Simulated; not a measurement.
# SnO₂ with one O vacancy: an atom moving towards a vacancy

Aim: map the energy of SnO₂ with one O vacancy (11 atoms in the cell, cell charge +2) over two coordinates, and find its wells, ridges and stiffness.

Method: DFT PBE+D3(BJ), scalar-relativistic, plane waves, PAW.

1 further run of the same task is left out (set aside as unsound or not needed).

## 1. Starting point

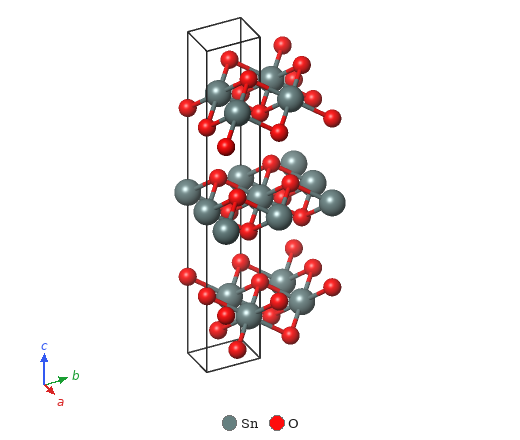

The starting structure, seen slightly off an axis (tin teal, oxygen red). 2×2×1 cells are drawn. The cell drawn here is the conventional one.

Coordinates:

```
Sn O
1.0
     1.61709    0.93363    4.80059
    -1.61709    0.93363    4.80059
     0.00000   -1.86726    4.80059
Sn O
1 2
Direct
  0.50000 0.50000 0.50000
  0.23717 0.23717 0.23717
  0.76283 0.76283 0.76283
```

Source of the structure: the Materials Project (structure only).

## 2. A first look at the start

The input, input.yaml:

```yaml
crystal:
  lattice:
    - [1.6170930752, 0.9336291223, 4.800592584]
    - [-1.6170930752, 0.9336291223, 4.800592584]
    - [0.0, -1.8672582446, 4.800592584]
  atoms:
    - { symbol: Sn, position: [0.5, 0.5, 0.5] }
    - { symbol: O, position: [0.23717, 0.23717, 0.23717] }
    - { symbol: O, position: [0.76283, 0.76283, 0.76283] }
basis:
  ecutwfc: 420
kpoints:
  mp_grid: { grid: [6, 6, 6] }
hamiltonian:
  xc: pbe
  dispersion: d3bj
scf:
  occupations: { method: gaussian, width: 0.1 }
output:
  forces: true
  stress: true
  eigenvalues: true
```

The run is started by

```console
> dft run input.yaml --threads 4 --pin off --max-ram 8192MiB --backend cpu --events-out ev --progress --plain --runs-dir out
```

What it wrote:

```text
Warning: RAYON_NUM_THREADS=4 ignored (pool sized by the plan → 4); use --threads N
basis.fft_grid_basis auto: the FFT boxes are laid along the combinations [[1, 0, -1], [0, 1, -1], [0, 0, 1]] of the cell's own vectors, 3.234, 3.234 and 5.151 Å long. The dense box has 24×24×36 points. Along the cell's own vectors, as sized, it would have 36×36×36, 2.25 times as many. Of the 12 symmetry operations that the crystal satisfies within crystal.symmetry.tolerance (time reversal apart; of a slab, those that keep its plane) the dense box along the cell's own vectors carries 12, and the one as laid loses 8 of those. basis.fft_grid_basis: typed keeps the cell's own vectors: state it where this run's energies or levels are differenced outside the engine with another run's, or held beside a run that keeps those vectors.
Engine: dft, aarch64-unknown-linux-gnu
Pseudopotentials: kind: paw
Pseudopotential: Sn, paw, valence charge 14, recommended cutoff 420 eV (normal), Sn.paw
Pseudopotential: O, paw, valence charge 6, recommended cutoff 420 eV (normal), O.paw
Functional definition: PBE
  parameter kappa = 0.804
  parameter beta = 0.06672455060314922
  exchange = pbe_x(kappa = kappa, mu = beta*pi^2/3)
  correlation = pbe_c(beta = beta)
Crystal: 3 atoms, lattice volume = 43.487 Å³
Basis set: ecut = 420 eV, 863 PW (Γ), FFT grids on a1−a3, a2−a3, a3, exchange–correlation on 48×48×72 points (8 copies of the dense FFT grid, shifted against one another)
Bands: 17, of which v1, the nominal top of the filled ones, is band 13 counted from 1 (12 counted from 0)
Symmetry: 12 space group operations
Space group: R-3m (ITA 166), of the structure as read, at distance tolerance 3.5e-5 Å
k-points: 32 of 216
Non-local potential: Sn, projectors of the file, l = 0: 2, l = 1: 2, l = 2: 2, l = 3: 2
Non-local potential: O, projectors of the file, l = 0: 2, l = 1: 2, l = 2: 1
PAW form: soft (Blöchl's): semilocal exchange-correlation on the pseudo side does not see the compensation charge
PAW one-centre angular grid: Sn, 590 points (default); XC on 64 Gauss nodes
PAW one-centre angular grid: O, 110 points (default); XC on 64 Gauss nodes
Initial density: superposition of atomic densities (neutral atoms: chi_scale 0, normalization atom), corrected by the library's trained network
Initial wavefunctions: pseudopotential atomic-orbital guess
Functional: x = pbe(κ = 0.804, μ = 0.2195149727645171), c = pbe(β = 0.06672455060314922)
SCF iter   1: F=—  HF=-7159.065594 eV  |F-HF|=—  |Δ(HF+E_count)|=         —  Δρ=1.67e-3  dr2=5.02e-4  ethr=1.77e-3  ⟨swp⟩=5.4  Hψ=2879  notcnv=0
preconditioner: auto → none  [insulator: Δε(μ)=1.935 eV  Ē_g=19.663 eV  σ=0.100 eV  W_gap=1.00  n_scr=14 (ndim 8)  ℏωp=28.7 eV  f_vac=0.168  D(μ)=0.00/eV (n_scr^D=0)  ε∞_Penn≈3.1]
SCF iter   2: F=—  HF=-7159.065549 eV  |F-HF|=—  |Δ(HF+E_count)|=   4.53e-5  Δρ=8.56e-4  dr2=1.13e-4  ethr=1.93e-6  ⟨swp⟩=2.0  Hψ=1206  notcnv=0
SCF iter   3: F=—  HF=-7159.065684 eV  |F-HF|=—  |Δ(HF+E_count)|=   1.35e-4  Δρ=3.54e-4  dr2=2.83e-5  ethr=4.35e-7  ⟨swp⟩=2.0  Hψ=954  notcnv=0
SCF iter   4: F=—  HF=-7159.065735 eV  |F-HF|=—  |Δ(HF+E_count)|=   5.15e-5  Δρ=2.07e-4  dr2=1.29e-5  ethr=1.09e-7  ⟨swp⟩=2.0  Hψ=800  notcnv=0
SCF iter   5: F=—  HF=-7159.065733 eV  |F-HF|=—  |Δ(HF+E_count)|=   2.60e-6  Δρ=4.06e-5  dr2=4.68e-7  ethr=4.98e-8  ⟨swp⟩=2.0  Hψ=718  notcnv=0
SCF iter   6: F=-7159.065733 eV  HF=-7159.065733 eV  |F-HF|=1.03e-8  |Δ(HF+E_count)|=   1.13e-7  Δρ=7.13e-6  dr2=1.58e-8  ethr=3.85e-10  ⟨swp⟩=6.5  Hψ=2755  notcnv=0
SCF 1 converged in 6 iterations: F = -7159.065733 eV  dr2 = 1.58e-8
SCF converged after 6 iterations
Free energy (F): -7159.065733 eV
Harris-Foulkes:  -7159.065733 eV  (|F-HF|=1.03e-8)
Internal energy: -7159.065733 eV  (E = F + TS)
E sigma→0 (E₀):  -7159.065733 eV
Fermi energy:    7.063466 eV
--- Per-component energies (eV) ---
  E_band       = -132.848370
  E_kinetic    = 537.433426
  E_local      = -1979.594815  (includes V_loc(G=0)·N_el)
  E_nonlocal   = 66.309233
  E_hartree    = 983.045565
  E_xc         = -526.992995
  E_vxc        = -281.139290  (∫ρ·V_xc dr)
  E_paw        = -4462.243002  (= ΣΔE_a)
  E_vpaw       = -441.956352  (= ΣTr[D̂ρ^β])
  E_aug_tail   = 0.004804  (compensation charges beyond the density's cutoff)
  E_ewald      = -1776.498197
  E_disp       = -0.529751  (pairwise vdW)
  E_smearing   = -0.000000  (= −TS)
  E_closure    = 0.000000  (closes the sum)
  Σ components = -7159.065733   (vs F -7159.065733, Δ=0.00e0)
--- Forces (eV/Å), atoms counted from 1 ---
  atom   1  Sn     0.00000000     0.00000000     0.00000000
  atom   2  O     -0.00000000    -0.00000000    -0.12339469
  atom   3  O      0.00000000     0.00000000     0.12339469
  max |Σ_I F_I| component: 1.39e-17 eV/Å
--- Stress (GPa, compression-positive) ---
       -2.495589      -0.000000      -0.000000
       -0.000000      -2.495589       0.000000
       -0.000000       0.000000      -2.995680
  P = ⅓ Tr σ = -2.6623 GPa (-26.623 kbar)
--- Band table (eV; the first three rows and the last of 32) ---
  k-point 0: bands = ["-13.9086", "-13.7157", "-13.7157", "-13.5327", "-13.5327", "-11.8235", "-10.0370", "2.1820", "4.8365", "4.8365", "5.2066", "5.2066", "5.9816", "8.0273", "11.8103", "17.1281", "17.1281"]
  k-point 1: bands = ["-13.9415", "-13.7864", "-13.6644", "-13.5743", "-13.5316", "-11.6225", "-9.6861", "1.7926", "3.7260", "4.2723", "4.6312", "5.4048", "6.0408", "9.4041", "12.7771", "15.4701", "17.6594"]
  k-point 2: bands = ["-14.3109", "-13.6710", "-13.6196", "-13.5619", "-13.4682", "-11.0486", "-9.1402", "0.5534", "2.5403", "3.5055", "4.3800", "5.4928", "5.8145", "11.0357", "13.6739", "15.3552", "18.4350"]
  k-point 31: bands = ["-13.9092", "-13.7155", "-13.7155", "-13.5326", "-13.5326", "-11.7227", "-10.1756", "2.5527", "4.7751", "4.7751", "4.8520", "5.2558", "5.2558", "9.2760", "11.7307", "17.3014", "17.3014"]
```

Wall time 0.46 s (4 threads of Arm Neoverse V2, shared host); peak memory 0.31 GiB.

Read-out: pressure -2.7 GPa, largest force 0.12 eV/Å, gap on this mesh 1.94 eV. By this gap the next run takes a mesh of 12×12×12 and a smearing of 0.02 eV.

(Continued in part 2 of 4.)
